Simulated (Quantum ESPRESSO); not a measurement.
# From density of states to photoemission: KBr

KBr (space group Fm3̄m, No. 225), with a = 6.600 Å. Computed with LDA in Quantum ESPRESSO (a plane-wave cutoff of 544 eV and 8 × 8 × 8 k-points). Each shell's density of states is weighted with its atomic cross section and its angular factor (unpolarised light, analyser at 60°) and broadened (Gaussian of 0.1 eV, Lorentzian of 0.1 eV growing by 0.03 eV per eV of depth).

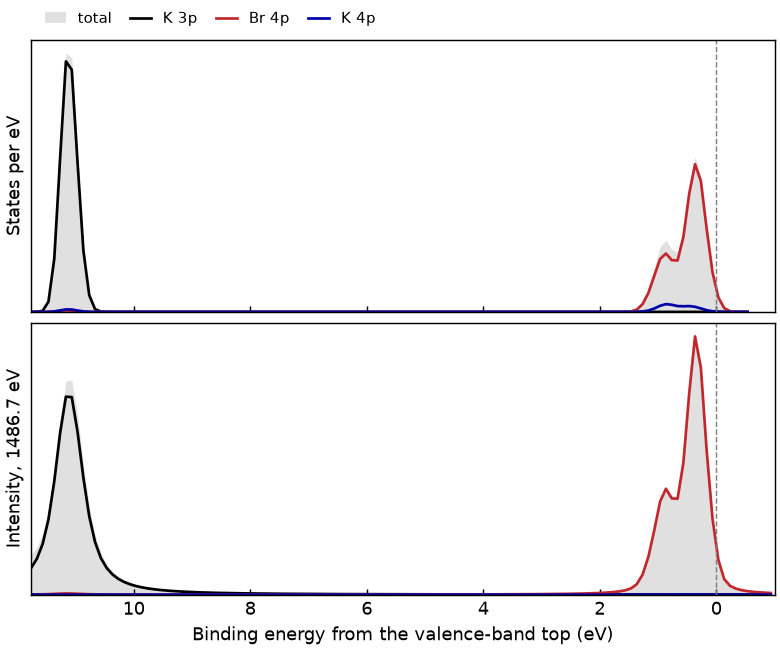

Of the intensity that the plotted states yield at 1486.7 eV no shell's share differs by more than 8 points from its share of the states, so the spectrum follows the density of states. In the plot the spectrum peaks at 0.4 eV (Br 4p, 100 %), 0.9 eV (Br 4p, 98 %) and 11.1 eV (K 3p, 93 %). Deeper filled states (mostly Br 4s, near 12.4 eV) aren't shown.

The levels are Kohn–Sham ones, so measured peaks can lie elsewhere, and satellites and background are missing.

Measured cost of this study's runs, whether or not they are used above (LDA, KBr, 2 atoms, k-mesh 8×8×8, cutoff 544.2 eV), all on 2 MPI ranks of Arm Neoverse V1, shared host:

| program | run | wall time |
| --- | --- | --- |
| Quantum ESPRESSO's pw.x | SCF | 11 s |
| Quantum ESPRESSO's projwfc.x | projections | 1.2 s |

Each time is that of one step. Some steps read the files of earlier runs, which need not all be listed here.

[This study's Quantum ESPRESSO runs used version 7.5.]
